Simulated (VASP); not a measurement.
# Infrared lines of BAs

BAs (space group F4̄3m, No. 216), a = 4.778 Å. Zone-centre modes computed with PBEsol in VASP (8 × 8 × 8 k-points), at the computed lattice constants. Each line is drawn with a width of 10 cm⁻¹, chosen for the plot; the lines are those of transverse modes, and the longitudinal ones of polar modes lie higher.

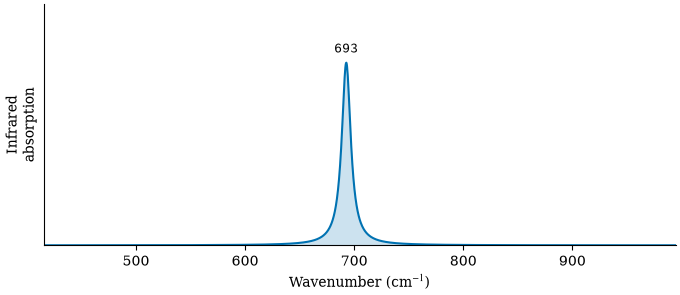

With two atoms in the primitive cell there are 3 optical modes. The two transverse ones lie at 692.7 cm⁻¹; the longitudinal one is lifted by its electric field.

Measured cost: 25 s on 2 MPI ranks of Intel Xeon 6975P-C (Granite Rapids), shared host (VASP, DFPT phonons and dielectric response, PBEsol, BAs, 2 atoms, k-mesh 8×8×8, cutoff 450 eV).
